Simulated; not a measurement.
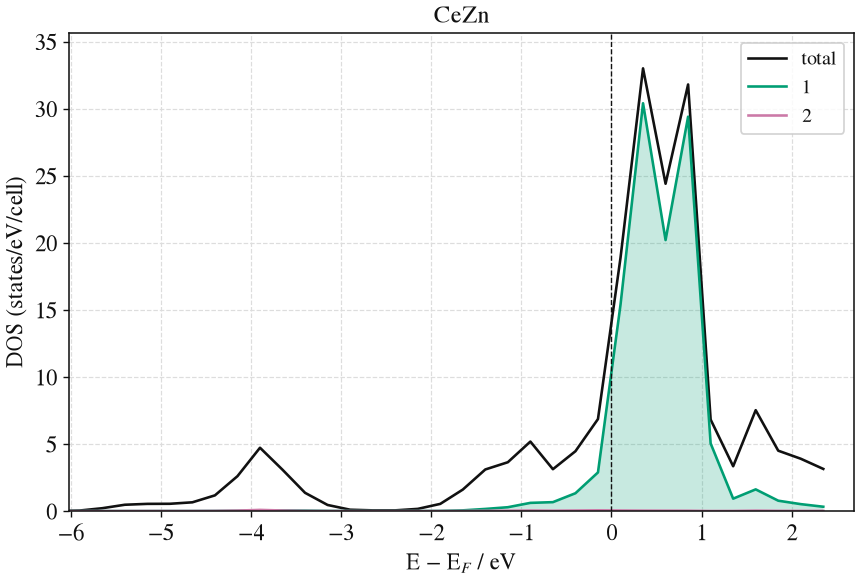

Density of states. Energies are counted from the Fermi level. The partial curves are projected on Löwdin-orthogonalised atomic shells.

Calculation on CeZn, space group Pm-3m, 4 atoms in the cell, a database entry, rescaled; a = 3.73 Å, b = 7.46 Å, c = 3.73 Å, α = 90.00°, β = 90.00°, γ = 90.00°.

Computed with an electronic-structure code: DFT with PBE, PAW plane waves, spin-polarised, 6×3×6 k mesh, 420 eV cutoff.

### The numbered curves are projections. Which is which? The candidates: Ce 4f, Zn 3d.

1 is Ce 4f; 2 is Zn 3d.

### Metal or insulator, and how many states lie at the Fermi level?

It is a metal. The density of states at the Fermi level isn't well fixed here: it changes fast, and within 0.3 eV it runs from 5.4 to 30 per eV and cell.

The run may have settled in a state above the lowest, so this need not be the ground state.

Cost: the run behind this (4 atoms in its input) took 53 s (wall time) on one thread (processor not recorded). The program was a development build.
